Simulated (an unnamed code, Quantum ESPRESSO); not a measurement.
## Lattice dynamics of SiC (Moissanite 3C) in two programs

Aim: the phonon dispersion of SiC (Moissanite 3C), checked by a second program.

Main program and level: Quantum ESPRESSO 7.5; DFT LDA, scalar-relativistic, plane waves, PseudoDojo norm-conserving pseudopotentials.

**What experiment says.**

For SiC, 3C polytype (zincblende) (single crystals from silicon oxide and carbon black reaction at 2800 K, annealed in air), “On melting of silicon carbide under pressure” (2012, arxiv:1210.3244) quotes earlier work: lattice constant a (a of cubic 3C-SiC starting crystals) 4.357 Å [Starting-material characterisation; no method, uncertainty or temperature given].

For SiC, cubic 3C zincblende (literature value), “Insight into the structural, elastic and electronic properties of a new orthorhombic 6O-SiC polytype” (2020, pmc:7200658) quotes earlier work: band gap (indirect gap) 2.4 eV [literature value; measurement temperature and method not stated].

“Infrared properties of SiC particles” (1999, arxiv:astro-ph/9903031) quotes from earlier work for SiC, 3C (beta, cubic zinc blende) (literature average; scatter up to 0.2): ε∞ (high-frequency dielectric constant) 6.49 [average of published experimental values; polytype label garbled in the row, 3C inferred …].

“The effects of helium, strontium, and silver triple ions implanted into SiC” (2023, pmc:10585298) reports for SiC, zincblende 3C (polycrystalline, some 6H present), by Raman spectroscopy, 532 nm (un-implanted polycrystalline wafer, mainly 3C with some 6H): Raman mode (TO, upper component of the split transverse peak) about 794.3 cm⁻¹ [polycrystalline mixed 3C/6H wafer; TO peak is split, unlike ideal 3C].

“Optical properties of silicon carbide for astrophysical applications I. New laboratory infrared reflectance spectra and optical constants” (2008, arxiv:0803.1210) reports for SiC, 3C (zinc blende), by FTIR reflectance, classical dispersion analysis (high-purity CVD 3C-SiC wafer, 292 K): infrared mode (TO at Gamma) about 797.5 cm⁻¹ [TO position from reflectance band and dispersion fit; imperfect surface polish].

Report form: the programs' logs are mostly left out.

## Step 1: The structure

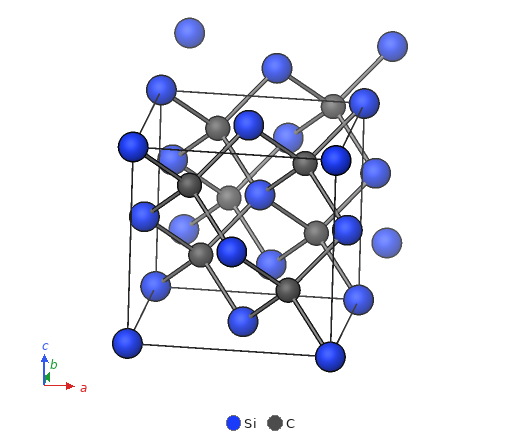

The starting structure, seen slightly off an axis (silicon blue, carbon dark grey). 1×2×1 cells are drawn. This picture shows the conventional cell, with its axes. Bonds to atoms that aren't drawn are left out. Some periodic images of atoms are drawn too.

## Step 2: A probe with smearing

A cheap run with smearing and empty bands tells whether the crystal has a gap, which decides between fixed occupations and smearing later on.

Contents of probe.in:

```
 &control
    calculation='scf',
    prefix='x',
    outdir='./tmp',
    pseudo_dir='./pseudo',
    tprnfor=.true.,
    tstress=.true.,
    verbosity='high',
 /
 &system
    ibrav=2,
    celldm(1)=8.23542645,
    nat=2,
    ntyp=2,
    ecutwfc=82.0,
    occupations='smearing',
    smearing='gaussian',
    degauss=0.01,
 /
 &electrons
    conv_thr=1.0d-07,
    mixing_beta=0.7,
    electron_maxstep=100,
 /
ATOMIC_SPECIES
 Si     28.0850  Si.upf
 C      12.0110  C.upf
ATOMIC_POSITIONS crystal
 Si     0.000000000   0.000000000   0.000000000
 C      0.250000000   0.250000000   0.250000000
K_POINTS automatic
 8 8 8 0 0 0
```

Launch:

```
$ OMP_NUM_THREADS=1 mpirun -n 8 pw.x -nk 8 -in probe.in > probe.out
```

This step gave:

```yaml
volume_per_atom: 10.35 Å³
pressure: -4.951 GPa
gap_on_the_k_mesh: 1.328 eV
```

A gap of 1.3 eV opens on this mesh, so the crystal is taken as an insulator; the start stands at -5.0 GPa.

## Step 3: Relaxation

The harmonic expansion starts where the forces on the atoms vanish, and stress shifts the frequencies, so cell and atoms are relaxed with tight thresholds.

Contents of relax.in:

```
 &control
    calculation='vc-relax',
    prefix='x',
    outdir='./tmp',
    pseudo_dir='./pseudo',
    tprnfor=.true.,
    tstress=.true.,
    forc_conv_thr=2.0d-05,
    etot_conv_thr=1.0d-07,
    nstep=40,
 /
 &system
    ibrav=2,
    celldm(1)=8.23542645,
    nat=2,
    ntyp=2,
    ecutwfc=82.0,
    occupations='fixed',
    nbnd=6,
 /
 &electrons
    conv_thr=1.0d-11,
    mixing_beta=0.7,
    electron_maxstep=100,
 /
 &ions
 /
 &cell
    press_conv_thr=0.2,
 /
ATOMIC_SPECIES
 Si     28.0850  Si.upf
 C      12.0110  C.upf
ATOMIC_POSITIONS crystal
 Si     0.000000000   0.000000000   0.000000000
 C      0.250000000   0.250000000   0.250000000
K_POINTS automatic
 12 12 12 0 0 0
```

Launch:

```
$ OMP_NUM_THREADS=1 mpirun -n 8 pw.x -nk 8 -in relax.in > relax.out
```

Relaxation path:

| step | energy less that of the first step (eV) | largest force (eV/Å) | pressure (GPa) | volume (Å³) |
| --- | --- | --- | --- | --- |
| 1 | 0.0000 | 0.0000 | -4.96 | 20.69 |
| 2 | -0.0072 | 0.0000 | 0.65 | 20.17 |
| 3 | -0.0073 | 0.0000 | -0.02 | 20.23 |
| 4 | -0.0073 | 0.0000 | 0.00 | 20.23 |
| 5 | -0.0071 | 0.0000 | -0.02 | 20.23 |

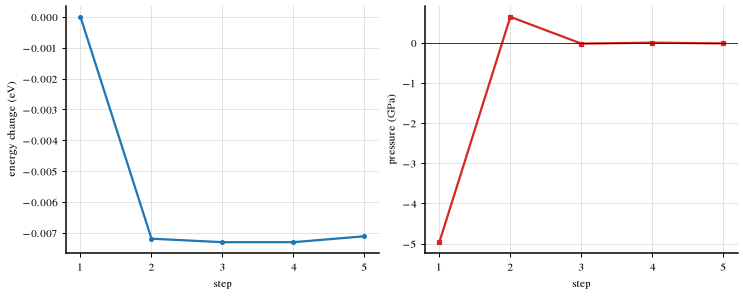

Energy and pressure along the relaxation.

| conventional cell, symmetrised | before | after | change |
| --- | --- | --- | --- |
| a (Å) | 4.358 | 4.325 | -0.8 % |
| b (Å) | 4.358 | 4.325 | -0.8 % |
| c (Å) | 4.358 | 4.325 | -0.8 % |
| volume (Å³/atom) | 10.35 | 10.11 | -2.2 % |

Final coordinates:

```
CELL_PARAMETERS angstrom
-2.16262 0.00000 2.16262
0.00000 2.16262 2.16262
-2.16262 2.16262 0.00000
ATOMIC_POSITIONS crystal
Si 0.00000 0.00000 0.00000
C 0.25000 0.25000 0.25000
```

The last row of the table of steps is pw.x's closing run on a basis chosen anew for the final cell, so its energy can jump.

Read from the output:

| Quantity | Value |
| --- | --- |
| volume per atom | 10.11 Å³ |
| pressure | -0.016 GPa |
| gap on the k-mesh | 1.311 eV |

The volume changes by -2.2 % from the cell with which this run began.

## Step 4: Self-consistent run for the response

Perturbation theory inherits every error of the wavefunctions, so the threshold is set near the limit of the arithmetic. With a gap, occupations are fixed, which also allows the response to an electric field.

Contents of scf.in:

```
 &control
    calculation='scf',
    prefix='x',
    outdir='./tmp',
    pseudo_dir='./pseudo',
    tprnfor=.true.,
    tstress=.true.,
 /
 &system
    ibrav=2,
    celldm(1)=8.17352185,
    nat=2,
    ntyp=2,
    ecutwfc=82.0,
    occupations='fixed',
    nbnd=6,
 /
 &electrons
    conv_thr=1.0d-12,
    mixing_beta=0.7,
    electron_maxstep=100,
 /
ATOMIC_SPECIES
 Si     28.0850  Si.upf
 C      12.0110  C.upf
ATOMIC_POSITIONS crystal
 Si     0.000000000   0.000000000   0.000000000
 C      0.250000000   0.250000000   0.250000000
K_POINTS automatic
 12 12 12 0 0 0
```

Launch:

```
$ OMP_NUM_THREADS=1 mpirun -n 8 pw.x -nk 8 -in scf.in > scf.out
```

The cell stands at -0.016 GPa, close enough for phonons.

## Step 5: Phonons on a q mesh

Linear response treats each wavevector in the unit cell, with no supercell; the 4×4×4 mesh fixes the range of the force constants to be had.

Contents of ph.in:

```
phonons
 &inputph
    prefix='x',
    outdir='./tmp',
    fildyn='x.dyn',
    tr2_ph=1.0d-18,
    epsil=.true.,
    ldisp=.true.,
    nq1=4,
    nq2=4,
    nq3=4,
 /
```

Launch:

```
$ OMP_NUM_THREADS=1 mpirun -n 8 ph.x -nk 8 -in ph.in > ph.out
```

Numbers from this step:

| Item | Value |
| --- | --- |
| miss of the charge sum rule | 0.001460 e |
| largest acoustic frequency at the zone centre before the sum rule | 0.59 cm⁻¹ |
| highest optical zone-centre mode (no LO-TO term) | 798.3 cm⁻¹ |
| lowest optical zone-centre mode | 798.3 cm⁻¹ |
| mean high-frequency dielectric constant | 6.878 |
| largest Born charge in size (third of the trace) | 2.724 e |
| lowest mode on the q mesh (acoustic ones at the zone centre apart) | 196.9 cm⁻¹ |

Frequencies (cm⁻¹) at each irreducible wavevector; negative means imaginary. Frequencies by wavevector:

| q (fractions) | star | mode 1 | mode 2 | mode 3 | mode 4 | mode 5 | mode 6 |
| --- | --- | --- | --- | --- | --- | --- | --- |
| 0 0 0 | 1 | 0.59 | 0.59 | 0.59 | 798.3 | 798.3 | 798.3 |
| 0 0 0.25 | 8 | 196.9 | 196.9 | 406.6 | 784.8 | 784.8 | 926.6 |
| 0 0 -0.5 | 4 | 260.5 | 260.5 | 615.8 | 773.1 | 773.1 | 842 |
| 0 0.25 0.25 | 6 | 276.5 | 276.5 | 402.1 | 783.6 | 783.6 | 929.7 |
| 0 0.25 -0.5 | 24 | 328.7 | 405.7 | 544.4 | 769.7 | 777.6 | 864.5 |
| 0 0.25 -0.25 | 12 | 288.8 | 399.5 | 489.3 | 766.1 | 788.9 | 882.3 |
| 0 -0.5 -0.5 | 3 | 366.4 | 366.4 | 634.8 | 769.1 | 769.1 | 830.8 |
| 0.25 -0.5 -0.25 | 6 | 402.9 | 464.1 | 538 | 744.4 | 780.6 | 861.4 |

Born charge (rows field, columns displacement), before the sum rule (e), principal values of the symmetric part by kind of site:

| atom | atoms with these values | low | middle | high | mean |
| --- | --- | --- | --- | --- | --- |
| Si1 | 1 | 2.72 | 2.72 | 2.72 | 2.72 |
| C2 | 1 | -2.72 | -2.72 | -2.72 | -2.72 |

In full for Si1:

```
2.72 0.00 0.00
0.00 2.72 0.00
0.00 0.00 2.72
```

High-frequency dielectric tensor:

```
6.88 0.00 0.00
0.00 6.88 0.00
0.00 0.00 6.88
```

The acoustic modes at Γ come out as far as 0.6 cm⁻¹ from zero, where they should vanish, a small numerical error; the Born charges miss their sum rule by 0.0015 e, which is good.

## Step 6: Force constants in real space

The dynamical matrices of the mesh are Fourier-transformed to force constants in real space, after the long-range dipole part is taken out.

Contents of q2r.in:

```
 &input
    fildyn='x.dyn',
    zasr='simple',
    flfrc='x.fc',
 /
```

Launch:

```
$ q2r.x < q2r.in > q2r.out
```

## Step 7: Dispersion

From the force constants any wavevector is cheap; points of the mesh come back as solved, but for the sum rule and, in polar crystals, the LO-TO term at Γ; the rest is interpolation.

Contents of matdyn.in:

```
 &input
    asr='simple',
    flfrc='x.fc',
    flfrq='x.freq',
    flvec='x.modes',
    q_in_band_form=.true.,
    q_in_cryst_coord=.true.,
 /
8
  0.0000000   0.0000000   0.0000000  12  ! GAMMA
  0.0000000   0.5000000   0.5000000  12  ! X
 -0.0000000   0.6250000   0.3750000   1  ! U
 -0.3750000   0.3750000  -0.0000000  12  ! K
  0.0000000   0.0000000   0.0000000  12  ! GAMMA
 -0.0000000   0.5000000  -0.0000000  12  ! L
 -0.2500000   0.5000000   0.2500000  12  ! W
  0.0000000   0.5000000   0.5000000   1  ! X
```

Launch:

```
$ matdyn.x -in matdyn.in > matdyn.out
```

This step gave:

* lowest frequency on the path: 0 cm⁻¹

Matdyn.x, sum rule simple. Phonon branches along the path, in cm⁻¹:

| point | branch 1 | branch 2 | branch 3 | branch 4 | branch 5 | branch 6 |
| --- | --- | --- | --- | --- | --- | --- |
| Γ | 0 | 0 | 0 | 798 | 798 | 974 |
| X | 366 | 366 | 635 | 769 | 769 | 831 |
| U | 353 | 447 | 569 | 760 | 764 | 863 |
| jump to K | 353 | 447 | 569 | 760 | 764 | 863 |
| Γ | 0 | 0 | 0 | 798 | 798 | 974 |
| L | 260 | 260 | 616 | 773 | 773 | 842 |
| W | 403 | 464 | 538 | 744 | 781 | 861 |
| X | 366 | 366 | 635 | 769 | 769 | 831 |

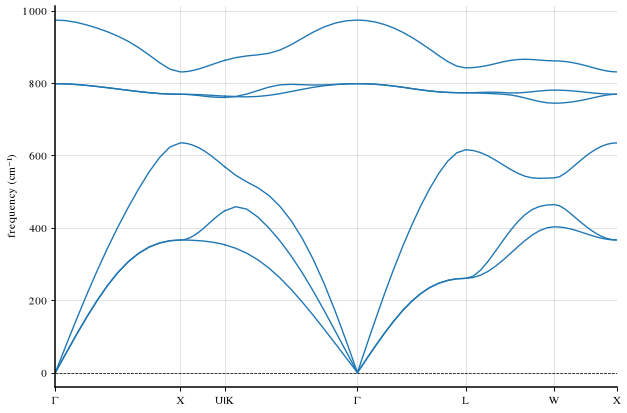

Phonon branches along the path.

All branches are real along the path.

## Step 8: Sums over the zone

Sums over the zone need many more wavevectors than were solved, so the interpolation is sampled on a dense mesh.

Contents of matdyn.in:

```
 &input
    asr='simple',
    flfrc='x.fc',
    dos=.true.,
    fldos='x.dos',
    nk1=18,
    nk2=18,
    nk3=18,
    deltaE=1.0,
 /
```

Launch:

```
$ matdyn.x -in matdyn.in > matdyn.out
```

Read from the output:

```yaml
share_of_modes_beyond_3i_cm_minus1_on_the_dense_interpolated_mesh: 0
zero_point_energy_per_atom: 111.4 meV
heat_capacity_at_300_k: 13.40 J/(mol atoms K)
vibrational_entropy_at_300_k: 8.396 J/(mol atoms K)
```

The phonon density of states has structure finer than the step of the table below, so its rows give means over 50 cm⁻¹, whole bins alone (the curve runs from 0 to 972 cm⁻¹). Peaks (cm⁻¹: height): total 366.0: 0.0146, 774.0: 0.105, 864.0: 0.0380; C 774.0: 0.0865, 864.0: 0.0347; Si 366.0: 0.0122, 540.0: 0.0121, 774.0: 0.0187, 864.0: 0.0033.

Tetrahedra. Phonon density of states against wavenumber; means over each step; values in 1/cm⁻¹/cell:

| wavenumber (cm⁻¹) | total | C | Si |
| --- | --- | --- | --- |
| 50 | 7.9e-5 | 2.3e-5 | 5.7e-5 |
| 100 | 4.2e-4 | 1.2e-4 | 2.9e-4 |
| 150 | 0.00104 | 2.9e-4 | 7.5e-4 |
| 200 | 0.00224 | 6.0e-4 | 0.00164 |
| 250 | 0.00549 | 0.00137 | 0.00412 |
| 300 | 0.00938 | 0.00209 | 0.00729 |
| 350 | 0.0123 | 0.00225 | 0.0101 |
| 400 | 0.00820 | 0.00126 | 0.00695 |
| 450 | 0.00548 | 8.0e-4 | 0.00468 |
| 500 | 0.00371 | 5.9e-4 | 0.00312 |
| 550 | 0.00914 | 6.0e-4 | 0.00854 |
| 600 | 0.00244 | 9.6e-5 | 0.00234 |
| 650 | 3.8e-5 | 5.0e-7 | 3.7e-5 |
| 700 | 0 | 0 | 0 |
| 750 | 0.0187 | 0.0158 | 0.00294 |
| 800 | 0.0213 | 0.0168 | 0.00450 |
| 850 | 0.0115 | 0.0105 | 9.9e-4 |
| 900 | 0.00653 | 0.00538 | 0.00115 |

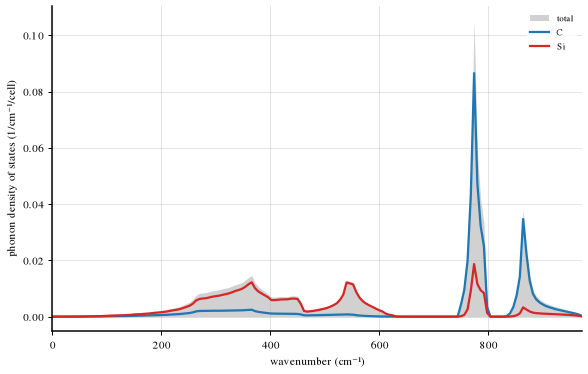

Phonon density of states against wavenumber.

Harmonic thermodynamic functions per atom, summed over the density of states scaled to three modes an atom; melting is ignored. Thermodynamic functions:

| T (K) | F_vib (meV/atom) | S (J/mol-atom/K) | C_V (J/mol-atom/K) |
| --- | --- | --- | --- |
| 0 | 111.4 | 0 | 0 |
| 50 | 111.4 | 0.066 | 0.242 |
| 100 | 111.2 | 0.723 | 2.182 |
| 200 | 108.9 | 4.043 | 8.162 |
| 300 | 102.5 | 8.396 | 13.4 |
| 400 | 91.52 | 12.78 | 16.97 |
| 500 | 76.14 | 16.83 | 19.26 |
| 600 | 56.77 | 20.48 | 20.74 |
| 700 | 33.82 | 23.76 | 21.73 |
| 800 | 7.64 | 26.71 | 22.42 |
| 900 | -21.44 | 29.38 | 22.91 |
| 1000 | -53.17 | 31.81 | 23.27 |

At 300 K the heat capacity has reached 54 % of the Dulong-Petit value.

## Step 9: Zone-centre analysis

A rigid shift of the crystal must cost nothing, but grids and finite bases break this; the acoustic sum rule is imposed before the matrix is diagonalised again. With Born charges the intensities follow, and the static dielectric tensor.

Contents of dynmat.in:

```
 &input
    fildyn='x.dyn1',
    asr='simple',
    fileig='dynmat.eig',
    lperm=.true.,
 /
```

Launch:

```
$ dynmat.x -in dynmat.in > dynmat.out
```

This step gave:

* mean static dielectric constant: 10.24

Unit eigenvectors of the mass-weighted matrix after the sum rule; no LO-TO term. Modes at Γ, with each element's share of the kinetic energy:

| mode | frequency (cm⁻¹) | symmetry | Si % | C % |
| --- | --- | --- | --- | --- |
| 1 | 0.0 | acoustic | 70 | 30 |
| 2 | 0.0 | acoustic | 70 | 30 |
| 3 | 0.0 | acoustic | 70 | 30 |
| 4 | 798.3 | T2 | 30 | 70 |
| 5 | 798.3 | T2 | 30 | 70 |
| 6 | 798.3 | T2 | 30 | 70 |

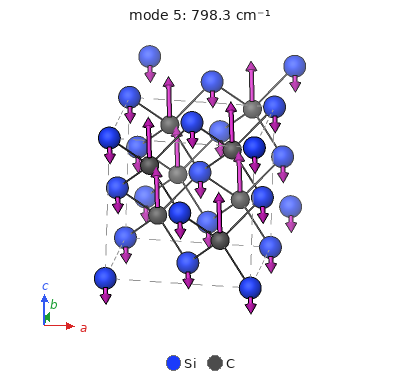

Displacement patterns of mode 5 at Γ; arrows are exaggerated. Bonds to atoms that aren't drawn are left out. 1×2×1 conventional cells are drawn. Some periodic images of atoms are drawn too.

Degenerate modes summed, no LO-TO term. Lines of the infrared spectrum (strongest = 100):

| position (cm⁻¹) | lines merged | label | IR intensity, relative |
| --- | --- | --- | --- |
| 798 | 3 | T2 | 100 |

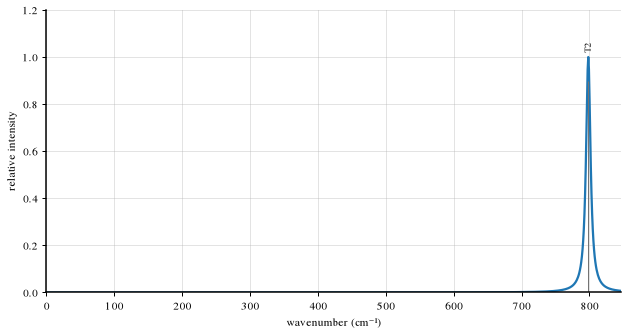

The infrared spectrum, broadened with Lorentzians of width 8 cm⁻¹; bars mark the lines.

Static dielectric tensor (ions relaxed, fixed cell):

```
10.24  0.00  0.00
 0.00 10.24  0.00
 0.00  0.00 10.24
```

The rule moves no optical mode by more than 0.1 cm⁻¹.

## Step 10: Sum rules set otherwise: a sum rule for molecules or wires on a crystal

This rule also removes rotations, which suits wires and not a crystal; it is tried to see the harm.

Contents of dynmat.in:

```
 &input
    fildyn='x.dyn1',
    asr='one-dim',
    fileig='dynmat.eig',
    lperm=.true.,
 /
```

Launch:

```
$ dynmat.x -in dynmat.in > dynmat.out
```

The run ended normally, but on settings that are not sound.

The fault: a sum rule for molecules or wires on a crystal; 1 optical mode is projected out to zero frequency, as if it were a rotation, and the static dielectric tensor is spoilt.

For a crystal the rule has to be 'simple' or 'crystal'.

Zone-centre frequencies as printed; negative means imaginary. Modes:

| mode | frequency (cm⁻¹) |
| --- | --- |
| 1 | 0 |
| 2 | 0 |
| 3 | 0 |
| 4 | 0 |
| 5 | 798.3 |
| 6 | 798.3 |

## Step 11: Sum rules set otherwise (asr no)

Without the rule the raw error of the acoustic modes shows.

Contents of dynmat.in:

```
 &input
    fildyn='x.dyn1',
    asr='no',
    fileig='dynmat.eig',
    lperm=.true.,
 /
```

Launch:

```
$ dynmat.x -in dynmat.in > dynmat.out
```

Zone-centre frequencies as printed; negative means imaginary. Modes:

| mode | frequency (cm⁻¹) |
| --- | --- |
| 1 | 0.59 |
| 2 | 0.59 |
| 3 | 0.59 |
| 4 | 798.3 |
| 5 | 798.3 |
| 6 | 798.3 |

Against the first rule no mode moves by more than 0.6 cm⁻¹.

## Step 12: Modes along a direction of q (1 0 0)

A longitudinal polar mode sets up a macroscopic field that stiffens it; the term hangs on the direction from which q goes to zero.

Contents of dynmat.in:

```
 &input
    fildyn='x.dyn1',
    asr='simple',
    fileig='dynmat.eig',
    q(1)=1.0,
    q(2)=0.0,
    q(3)=0.0,
 /
```

Launch:

```
$ dynmat.x -in dynmat.in > dynmat.out
```

This step gave:

- highest mode moved by the LO-TO term: 974.1 cm⁻¹

Zone-centre frequencies as printed; negative means imaginary. Modes:

| mode | frequency (cm⁻¹) |
| --- | --- |
| 1 | 0 |
| 2 | 0 |
| 3 | 0 |
| 4 | 798.3 |
| 5 | 798.3 |
| 6 | 974.1 |

The field moves one mode, from 798 to 974 cm⁻¹; the others stay.

## Step 13: The dispersion under another sum rule (asr all)

The sum rule corrects the force constants themselves, so it can shift branches at any wavevector, low ones most.

Contents of matdyn.in:

```
 &input
    asr='all',
    flfrc='x.fc',
    flfrq='x.freq',
    flvec='x.modes',
    q_in_band_form=.true.,
    q_in_cryst_coord=.true.,
 /
8
  0.0000000   0.0000000   0.0000000   8  ! GAMMA
  0.0000000   0.5000000   0.5000000   8  ! X
 -0.0000000   0.6250000   0.3750000   1  ! U
 -0.3750000   0.3750000  -0.0000000   8  ! K
  0.0000000   0.0000000   0.0000000   8  ! GAMMA
 -0.0000000   0.5000000  -0.0000000   8  ! L
 -0.2500000   0.5000000   0.2500000   8  ! W
  0.0000000   0.5000000   0.5000000   1  ! X
```

Launch:

```
$ matdyn.x -in matdyn.in > matdyn.out
```

At the labelled points the branches move by no more than 0.1 cm⁻¹. The log warns that this rule wants the long-range part of the force constants stored apart (write_lr, read_lr) in a polar crystal, which was not done.

## Step 14: A second program

A second program on the same cell, potentials, cutoff and meshes tests the implementation of the phonon response, not its convergence. Its field response is summed in its own way. Its k mesh is centred on Γ.

This step: DFT LDA, scalar-relativistic, plane waves, PseudoDojo norm-conserving pseudopotentials (unnamed code).

Contents of input.yaml:

```yaml
crystal:
  lattice:
    - [-2.1626207487, 0.0, 2.1626207487]
    - [0.0, 2.1626207487, 2.1626207487]
    - [-2.1626207487, 2.1626207487, 0.0]
  atoms:
    - { symbol: Si, position: [0.0, 0.0, 0.0] }
    - { symbol: C, position: [0.25, 0.25, 0.25] }
kpoints:
  mp_grid: { grid: [12, 12, 12] }
hamiltonian:
  xc: lda
  pseudopotentials: { kind: nc, accuracy: standard }
scf:
  occupations: { method: fixed }
output:
  eigenvalues: true
basis:
  ecutwfc: 1115.667
phonons:
  method: dfpt
  dielectric: true
  rigid_motions: translations
  qmesh: [4, 4, 4]
  temperatures: { t_max: 1000, t_step: 50 }
  qpath:
    path:
      - [[0.0, 0.0, 0.0], [0.0, 0.5, 0.5], [0.0, 0.625, 0.375]]
      - [[-0.375, 0.375, 0.0], [0.0, 0.0, 0.0], [0.0, 0.5, 0.0], [-0.25, 0.5, 0.25], [0.0, 0.5, 0.5]]
    npoints: 12
```

Launch:

```
$ dft run input.yaml --threads 8 --pin off --max-ram 16384MiB --backend cpu --events-out ev --progress --plain --runs-dir out
```

The job ended after 90 s (8 threads; peak memory 2.5 GiB).

Read from the output:

| Quantity | Value |
| --- | --- |
| gap on the k-mesh | 1.310 eV |
| sum-rule residual before enforcement | 9.79e-5 eV/Å² |
| miss of the charge sum rule | 3.22e-5 e |
| estimated error of the dielectric tensor | 0.01828 |
| estimated error of the Born charges | 0.008521 e |
| mean frequency | 599 cm⁻¹ |
| Debye temperature (second moment) | 1192 K |
| logarithmic mean frequency | 545.9 cm⁻¹ |
| mean high-frequency dielectric constant | 6.869 |
| largest Born charge in size (third of the trace) | 2.723 e |
| mean static dielectric constant | 10.23 |
| highest mode moved by the LO-TO term | 974.3 cm⁻¹ |
| vibrational entropy at 300 K | 8.417 J/(mol atoms K) |

Transverse modes. Lines of the infrared spectrum (strongest = 100):

| position (cm⁻¹) | label | IR intensity ((D/Å)²/amu), degenerate modes summed, relative |
| --- | --- | --- |
| 798 | T2 | 100 |

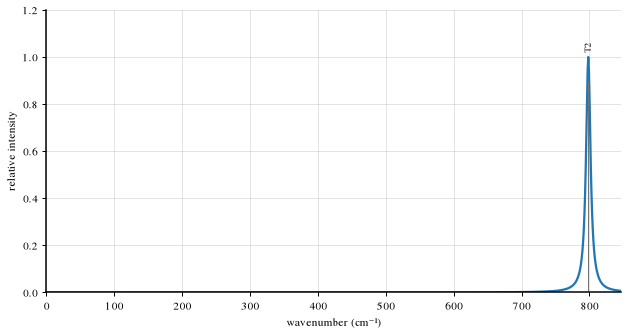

The infrared spectrum, broadened with Lorentzians of width 8 cm⁻¹; bars mark the lines.

(Continued in part 2 of 2.)

[Host names and launcher messages were left out of these logs when they were recorded.]

[Logs are printed without paths, hosts, clocks, repeated set-up lines and the standing remarks that a program may print on its own settings, such as how far it seeks lower states.]

[Hosts, paths, dates, database ids (printed as entryN), source tags and the programs' standing remarks are cut or masked in the printed files.]
